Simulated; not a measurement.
# Al2H2 (triplet): PBE, r2SCAN, PBE0, B3LYP, wB97M-V, HSE06 over vertical spin and charge gaps, 6-31G, part 2 of 3

Gaussian basis; 6-31G, all electrons in the functionals. The steps go on from the part before.

## 12. PBE0, charge 0, triplet

in.yaml reads:

```yaml
crystal:
  periodic: [false, false, false]
  atoms:
    - {symbol: Al, position_ang: [0.000000, 0.000000, -1.200958]}
    - {symbol: Al, position_ang: [0.000000, 0.000000, 1.344142]}
    - {symbol: H, position_ang: [0.000000, 1.418400, -1.916458]}
    - {symbol: H, position_ang: [0.000000, -1.418400, -1.916458]}
basis:
  gaussian: {orbitals: 6-31G}
magnetization: {spin_polarized: true, initial_magnetization: 2}
hamiltonian: {xc: {name: PBE0}}
output: {forces: true, orbitals: {seedname: orbitals}}
```

Run with:

```
$ dft run in.yaml --threads 1 --pin off --events-out ev --progress --plain --max-ram 2393MiB
```

The program printed:

```text
Functional definition: PBE0
  name "PBE0"
  cite "Adamo & Barone, J. Chem. Phys. 110, 6158 (1999) doi:10.1063/1.478522"
  cite "Perdew, Burke & Ernzerhof, Phys. Rev. Lett. 77, 3865 (1996) doi:10.1103/PhysRevLett.77.3865"
  parent pbe
  parameter a = 0.25
  parameter kappa = 0.804
  parameter beta = 0.06672455060314922
  exchange = (1 - a)*pbe_x(kappa = kappa, mu = beta*pi^2/3) + a*exact_x
  correlation = pbe_c(beta = beta)
340 factors; integrals over basis functions are off by at most 1.5e-4 eV
mean field evaluation 1: about -13215.5226 eV, gradient 7.3e0 eV
mean field evaluation 2: about -13215.5656 eV, gradient 7.0e0 eV
mean field evaluation 4: about -13216.3335 eV, gradient 7.2e-1 eV
mean field evaluation 8: about -13216.3778 eV, gradient 8.0e-2 eV
mean field evaluation 16: about -13216.3781 eV, gradient 5.4e-5 eV
mean field -13216.37810266 eV, -485.6929368899 hartree, gradient 3.4e-6 eV, S^2 2.003238; 1 other end points of the search recorded, 0 dependent functions left out
the calculation of the forces begins
reference -13216.37813452 eV, -485.6929380606 hartree; 15, 13 occupied and 15, 17 virtual orbitals, 340 factors
Total energy: -13216.37813452 eV, -485.6929380606 hartree
Atom 0 at     0.000000     0.000000    -1.200958 Å, force    -0.000000     0.000000     0.122709 eV/Å
Atom 1 at     0.000000     0.000000     1.344142 Å, force     0.000000    -0.000000     0.082516 eV/Å
Atom 2 at     0.000000     1.418400    -1.916458 Å, force     0.000000     0.262289    -0.102613 eV/Å
Atom 3 at     0.000000    -1.418400    -1.916458 Å, force     0.000000    -0.262289    -0.102613 eV/Å
Dipole moment:    -0.000000    -0.000000     0.292438 e Å
```

Run time: 1.5 s. Hardware: 1 thread of Arm Neoverse V2, shared host.

From the report: ⟨S²⟩ of the determinant 2.003 (pure triplet: 2.00).

The fields below are evaluated on a grid from the run's orbitals.

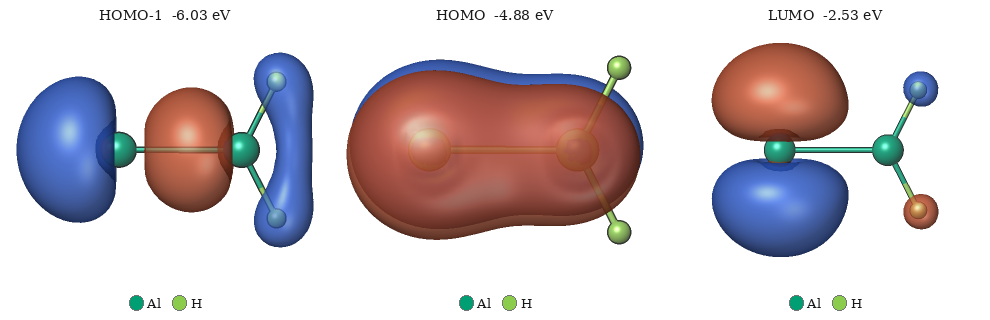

Frontier orbitals at PBE0/6-31G (alpha spin); each surface holds 70 % of the orbital's density, blue and red mark the sign.

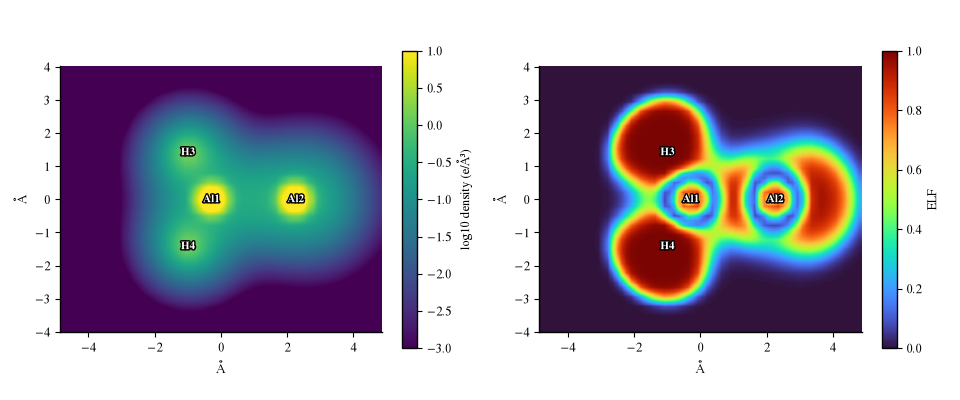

Density (left) and ELF (right) in a plane through or near 4 of the atoms.

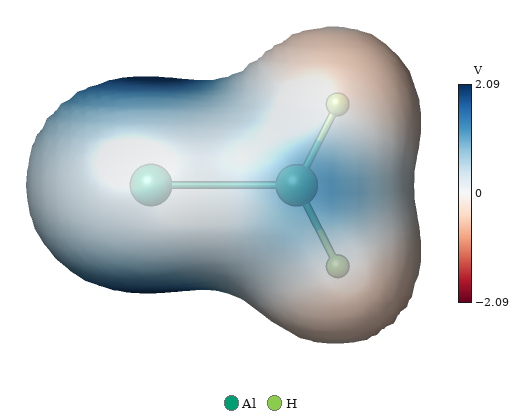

The potential that a unit positive charge feels on the 0.002 e/bohr³ surface, from -0.47 to 2.09 V.

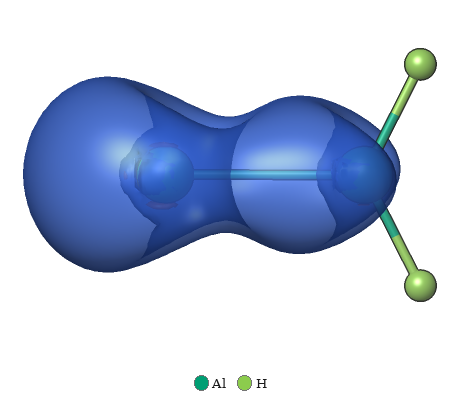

Spin density at ±0.03 e/Å³ (alpha excess blue, beta excess red).

## 13. PBE0, charge 0, singlet

Edit in.yaml of step 12 so:

```diff
@@ -9,4 +9,4 @@
   gaussian: {orbitals: 6-31G}
-magnetization: {spin_polarized: true, initial_magnetization: 2}
+magnetization: {spin_polarized: true, initial_magnetization: 0}
 hamiltonian: {xc: {name: PBE0}}
-output: {forces: true, orbitals: {seedname: orbitals}}
+output: {orbitals: {seedname: orbitals}}
```

Same command.

The program printed, shortened:

```text
Functional definition: PBE0
  name "PBE0"
  cite "Adamo & Barone, J. Chem. Phys. 110, 6158 (1999) doi:10.1063/1.478522"
  cite "Perdew, Burke & Ernzerhof, Phys. Rev. Lett. 77, 3865 (1996) doi:10.1103/PhysRevLett.77.3865"
  parent pbe
[...]
340 factors; integrals over basis functions are off by at most 1.5e-4 eV
[...]
mean field -13216.49163412 eV, -485.6971090940 hartree, gradient 1.8e-5 eV, S^2 0.570204; 10 other end points of the search recorded, 0 dependent functions left out
reference -13216.49166542 eV, -485.6971102443 hartree; 14, 14 occupied and 16, 16 virtual orbitals, 340 factors
Total energy: -13216.49166542 eV, -485.6971102443 hartree
```

Run time: 4.1 s. Hardware: 1 thread of Arm Neoverse V2, shared host.

From the report: ⟨S²⟩ of the determinant 0.570 (pure singlet: 0.00). The determinant is far from a pure spin state, so its energy mixes those of several spin states (harmless only where they are near-degenerate, as at dissociation).

From charge 0, triplet: -2.6 kcal/mol.

## 14. PBE0, charge 0, quintet

Edit in.yaml of step 13 so:

```diff
@@ -9,4 +9,4 @@
   gaussian: {orbitals: 6-31G}
-magnetization: {spin_polarized: true, initial_magnetization: 0}
+magnetization: {spin_polarized: true, initial_magnetization: 4}
 hamiltonian: {xc: {name: PBE0}}
-output: {orbitals: {seedname: orbitals}}
+output: {forces: true, orbitals: {seedname: orbitals}}
```

Same command.

The program printed:

```text
Functional definition: PBE0
  name "PBE0"
  cite "Adamo & Barone, J. Chem. Phys. 110, 6158 (1999) doi:10.1063/1.478522"
  cite "Perdew, Burke & Ernzerhof, Phys. Rev. Lett. 77, 3865 (1996) doi:10.1103/PhysRevLett.77.3865"
  parent pbe
  parameter a = 0.25
  parameter kappa = 0.804
  parameter beta = 0.06672455060314922
  exchange = (1 - a)*pbe_x(kappa = kappa, mu = beta*pi^2/3) + a*exact_x
  correlation = pbe_c(beta = beta)
340 factors; integrals over basis functions are off by at most 1.5e-4 eV
mean field evaluation 1: about -13211.8724 eV, gradient 5.7e0 eV
mean field evaluation 2: about -13211.9823 eV, gradient 5.3e0 eV
mean field evaluation 4: about -13212.4557 eV, gradient 2.4e-1 eV
mean field evaluation 8: about -13212.5094 eV, gradient 3.3e-2 eV
mean field evaluation 16: about -13212.5094 eV, gradient 3.2e-5 eV
mean field -13212.50940346 eV, -485.5507648168 hartree, gradient 3.2e-5 eV, S^2 6.000751; 1 other end points of the search recorded, 0 dependent functions left out
the calculation of the forces begins
reference -13212.50943602 eV, -485.5507660132 hartree; 16, 12 occupied and 14, 18 virtual orbitals, 340 factors
Total energy: -13212.50943602 eV, -485.5507660132 hartree
Atom 0 at     0.000000     0.000000    -1.200958 Å, force    -0.000000     0.000000    -0.515010 eV/Å
Atom 1 at     0.000000     0.000000     1.344142 Å, force     0.000000    -0.000000     0.559411 eV/Å
Atom 2 at     0.000000     1.418400    -1.916458 Å, force     0.000000     0.436459    -0.022200 eV/Å
Atom 3 at     0.000000    -1.418400    -1.916458 Å, force     0.000000    -0.436459    -0.022200 eV/Å
Dipole moment:    -0.000000    -0.000000    -0.168972 e Å
```

Wall time 1.3 s (1 thread of Arm Neoverse V2, shared host).

From the report: ⟨S²⟩ of the determinant 6.001 (pure quintet: 6.00).

From charge 0, triplet: +89.2 kcal/mol.

## 15. PBE0, charge 1, doublet

Edit in.yaml of step 14 so:

```diff
@@ -9,4 +9,5 @@
   gaussian: {orbitals: 6-31G}
-magnetization: {spin_polarized: true, initial_magnetization: 4}
+total_charge: 1
+magnetization: {spin_polarized: true, initial_magnetization: 1}
 hamiltonian: {xc: {name: PBE0}}
-output: {forces: true, orbitals: {seedname: orbitals}}
+output: {orbitals: {seedname: orbitals}}
```

The command is unchanged.

The program printed, shortened:

```text
Functional definition: PBE0
  name "PBE0"
  cite "Adamo & Barone, J. Chem. Phys. 110, 6158 (1999) doi:10.1063/1.478522"
  cite "Perdew, Burke & Ernzerhof, Phys. Rev. Lett. 77, 3865 (1996) doi:10.1103/PhysRevLett.77.3865"
  parent pbe
[...]
340 factors; integrals over basis functions are off by at most 1.5e-4 eV
[...]
mean field -13209.66279482 eV, -485.4461538787 hartree, gradient 1.8e-5 eV, S^2 0.755036; 2 other end points of the search recorded, 0 dependent functions left out
reference -13209.66282675 eV, -485.4461550521 hartree; 14, 13 occupied and 16, 17 virtual orbitals, 340 factors
Total energy: -13209.66282675 eV, -485.4461550521 hartree
```

Wall time 0.99 s (1 thread of Arm Neoverse V2, shared host).

From the report: ⟨S²⟩ of the determinant 0.755 (pure doublet: 0.75).

From charge 0, triplet: +154.9 kcal/mol.

## 16. PBE0, charge 1, quartet

Edit in.yaml of step 15 so:

```diff
@@ -10,3 +10,3 @@
 total_charge: 1
-magnetization: {spin_polarized: true, initial_magnetization: 1}
+magnetization: {spin_polarized: true, initial_magnetization: 3}
 hamiltonian: {xc: {name: PBE0}}
```

Launched as before.

The program printed, shortened:

```text
Functional definition: PBE0
  name "PBE0"
  cite "Adamo & Barone, J. Chem. Phys. 110, 6158 (1999) doi:10.1063/1.478522"
  cite "Perdew, Burke & Ernzerhof, Phys. Rev. Lett. 77, 3865 (1996) doi:10.1103/PhysRevLett.77.3865"
  parent pbe
[...]
340 factors; integrals over basis functions are off by at most 1.5e-4 eV
[...]
mean field -13205.79563439 eV, -485.3040383540 hartree, gradient 5.9e-6 eV, S^2 3.772328; 4 other end points of the search recorded, 0 dependent functions left out
reference -13205.79566813 eV, -485.3040395941 hartree; 15, 12 occupied and 15, 18 virtual orbitals, 340 factors
Total energy: -13205.79566813 eV, -485.3040395941 hartree
```

Wall time 2.9 s (1 thread of Arm Neoverse V2, shared host).

From the report: ⟨S²⟩ of the determinant 3.772 (pure quartet: 3.75).

From charge 0, triplet: +244.0 kcal/mol.

## 17. B3LYP, charge 0, triplet

Edit in.yaml of step 16 so:

```diff
@@ -9,5 +9,3 @@
   gaussian: {orbitals: 6-31G}
-total_charge: 1
-magnetization: {spin_polarized: true, initial_magnetization: 3}
-hamiltonian: {xc: {name: PBE0}}
-output: {orbitals: {seedname: orbitals}}
+magnetization: {spin_polarized: true, initial_magnetization: 2}
+hamiltonian: {xc: {name: B3LYP}}
```

The command is unchanged.

The program printed, shortened:

```text
Functional definition: B3LYP
  name "B3LYP"
  cite "Stephens, Devlin, Chabalowski & Frisch, J. Phys. Chem. 98, 11623 (1994) doi:10.1021/j100096a001"
  cite "Becke, Phys. Rev. A 38, 3098 (1988) doi:10.1103/PhysRevA.38.3098"
  cite "Lee, Yang & Parr, Phys. Rev. B 37, 785 (1988) doi:10.1103/PhysRevB.37.785"
  cite "Vosko, Wilk & Nusair, Can. J. Phys. 58, 1200 (1980) doi:10.1139/p80-159"
[...]
340 factors; integrals over basis functions are off by at most 1.5e-4 eV
[...]
mean field -13223.79039798 eV, -485.9653337189 hartree, gradient 2.1e-5 eV, S^2 2.002150; 1 other end points of the search recorded, 0 dependent functions left out
reference -13223.79061888 eV, -485.9653418368 hartree; 15, 13 occupied and 15, 17 virtual orbitals, 340 factors
Total energy: -13223.79061888 eV, -485.9653418368 hartree
```

Run time: 1.2 s. Hardware: 1 thread of Arm Neoverse V2, shared host.

From the report: ⟨S²⟩ of the determinant 2.002 (pure triplet: 2.00).

## 18. B3LYP, charge 0, singlet

Edit in.yaml of step 17 so:

```diff
@@ -9,3 +9,3 @@
   gaussian: {orbitals: 6-31G}
-magnetization: {spin_polarized: true, initial_magnetization: 2}
+magnetization: {spin_polarized: true, initial_magnetization: 0}
 hamiltonian: {xc: {name: B3LYP}}
```

The command is unchanged.

The program printed, shortened:

```text
Functional definition: B3LYP
  name "B3LYP"
  cite "Stephens, Devlin, Chabalowski & Frisch, J. Phys. Chem. 98, 11623 (1994) doi:10.1021/j100096a001"
  cite "Becke, Phys. Rev. A 38, 3098 (1988) doi:10.1103/PhysRevA.38.3098"
  cite "Lee, Yang & Parr, Phys. Rev. B 37, 785 (1988) doi:10.1103/PhysRevB.37.785"
  cite "Vosko, Wilk & Nusair, Can. J. Phys. 58, 1200 (1980) doi:10.1139/p80-159"
[...]
340 factors; integrals over basis functions are off by at most 1.5e-4 eV
[...]
mean field -13224.01353975 eV, -485.9735340276 hartree, gradient 2.3e-5 eV, S^2 0.420716; 9 other end points of the search recorded, 0 dependent functions left out
reference -13224.01376971 eV, -485.9735424784 hartree; 14, 14 occupied and 16, 16 virtual orbitals, 340 factors
Total energy: -13224.01376971 eV, -485.9735424784 hartree
```

Wall time 3.6 s (1 thread of Arm Neoverse V2, shared host).

From the report: ⟨S²⟩ of the determinant 0.421 (pure singlet: 0.00).

From charge 0, triplet: -5.1 kcal/mol.

## 19. B3LYP, charge 0, quintet

Edit in.yaml of step 18 so:

```diff
@@ -9,3 +9,3 @@
   gaussian: {orbitals: 6-31G}
-magnetization: {spin_polarized: true, initial_magnetization: 0}
+magnetization: {spin_polarized: true, initial_magnetization: 4}
 hamiltonian: {xc: {name: B3LYP}}
```

Same command.

The program printed, shortened:

```text
Functional definition: B3LYP
  name "B3LYP"
  cite "Stephens, Devlin, Chabalowski & Frisch, J. Phys. Chem. 98, 11623 (1994) doi:10.1021/j100096a001"
  cite "Becke, Phys. Rev. A 38, 3098 (1988) doi:10.1103/PhysRevA.38.3098"
  cite "Lee, Yang & Parr, Phys. Rev. B 37, 785 (1988) doi:10.1103/PhysRevB.37.785"
  cite "Vosko, Wilk & Nusair, Can. J. Phys. 58, 1200 (1980) doi:10.1139/p80-159"
[...]
340 factors; integrals over basis functions are off by at most 1.5e-4 eV
[...]
mean field -13219.61601999 eV, -485.8119281571 hartree, gradient 2.6e-5 eV, S^2 6.001137; 1 other end points of the search recorded, 0 dependent functions left out
reference -13219.61623804 eV, -485.8119361703 hartree; 16, 12 occupied and 14, 18 virtual orbitals, 340 factors
Total energy: -13219.61623804 eV, -485.8119361703 hartree
```

Wall time 1.2 s (1 thread of Arm Neoverse V2, shared host).

From the report: ⟨S²⟩ of the determinant 6.001 (pure quintet: 6.00).

From charge 0, triplet: +96.3 kcal/mol.

## 20. B3LYP, charge 1, doublet

Edit in.yaml of step 19 so:

```diff
@@ -9,3 +9,4 @@
   gaussian: {orbitals: 6-31G}
-magnetization: {spin_polarized: true, initial_magnetization: 4}
+total_charge: 1
+magnetization: {spin_polarized: true, initial_magnetization: 1}
 hamiltonian: {xc: {name: B3LYP}}
```

Same command.

The program printed, shortened:

```text
Functional definition: B3LYP
  name "B3LYP"
  cite "Stephens, Devlin, Chabalowski & Frisch, J. Phys. Chem. 98, 11623 (1994) doi:10.1021/j100096a001"
  cite "Becke, Phys. Rev. A 38, 3098 (1988) doi:10.1103/PhysRevA.38.3098"
  cite "Lee, Yang & Parr, Phys. Rev. B 37, 785 (1988) doi:10.1103/PhysRevB.37.785"
  cite "Vosko, Wilk & Nusair, Can. J. Phys. 58, 1200 (1980) doi:10.1139/p80-159"
[...]
340 factors; integrals over basis functions are off by at most 1.5e-4 eV
[...]
mean field -13217.18706515 eV, -485.7226657131 hartree, gradient 3.3e-5 eV, S^2 0.753816; 2 other end points of the search recorded, 0 dependent functions left out
reference -13217.18729263 eV, -485.7226740730 hartree; 14, 13 occupied and 16, 17 virtual orbitals, 340 factors
Total energy: -13217.18729263 eV, -485.7226740730 hartree
```

Wall time 1.1 s (1 thread of Arm Neoverse V2, shared host).

From the report: ⟨S²⟩ of the determinant 0.754 (pure doublet: 0.75).

From charge 0, triplet: +152.3 kcal/mol.

## 21. B3LYP, charge 1, quartet

Edit in.yaml of step 20 so:

```diff
@@ -10,3 +10,3 @@
 total_charge: 1
-magnetization: {spin_polarized: true, initial_magnetization: 1}
+magnetization: {spin_polarized: true, initial_magnetization: 3}
 hamiltonian: {xc: {name: B3LYP}}
```

The command is unchanged.

The program printed, shortened:

```text
Functional definition: B3LYP
  name "B3LYP"
  cite "Stephens, Devlin, Chabalowski & Frisch, J. Phys. Chem. 98, 11623 (1994) doi:10.1021/j100096a001"
  cite "Becke, Phys. Rev. A 38, 3098 (1988) doi:10.1103/PhysRevA.38.3098"
  cite "Lee, Yang & Parr, Phys. Rev. B 37, 785 (1988) doi:10.1103/PhysRevB.37.785"
  cite "Vosko, Wilk & Nusair, Can. J. Phys. 58, 1200 (1980) doi:10.1139/p80-159"
[...]
340 factors; integrals over basis functions are off by at most 1.5e-4 eV
[...]
mean field -13213.19274160 eV, -485.5758770302 hartree, gradient 1.6e-5 eV, S^2 3.768285; 4 other end points of the search recorded, 0 dependent functions left out
reference -13213.19296306 eV, -485.5758851685 hartree; 15, 12 occupied and 15, 18 virtual orbitals, 340 factors
Total energy: -13213.19296306 eV, -485.5758851685 hartree
```

Wall time 2.6 s (1 thread of Arm Neoverse V2, shared host).

From the report: ⟨S²⟩ of the determinant 3.768 (pure quartet: 3.75).

From charge 0, triplet: +244.4 kcal/mol.

(Part 2 of 3 ends here.)
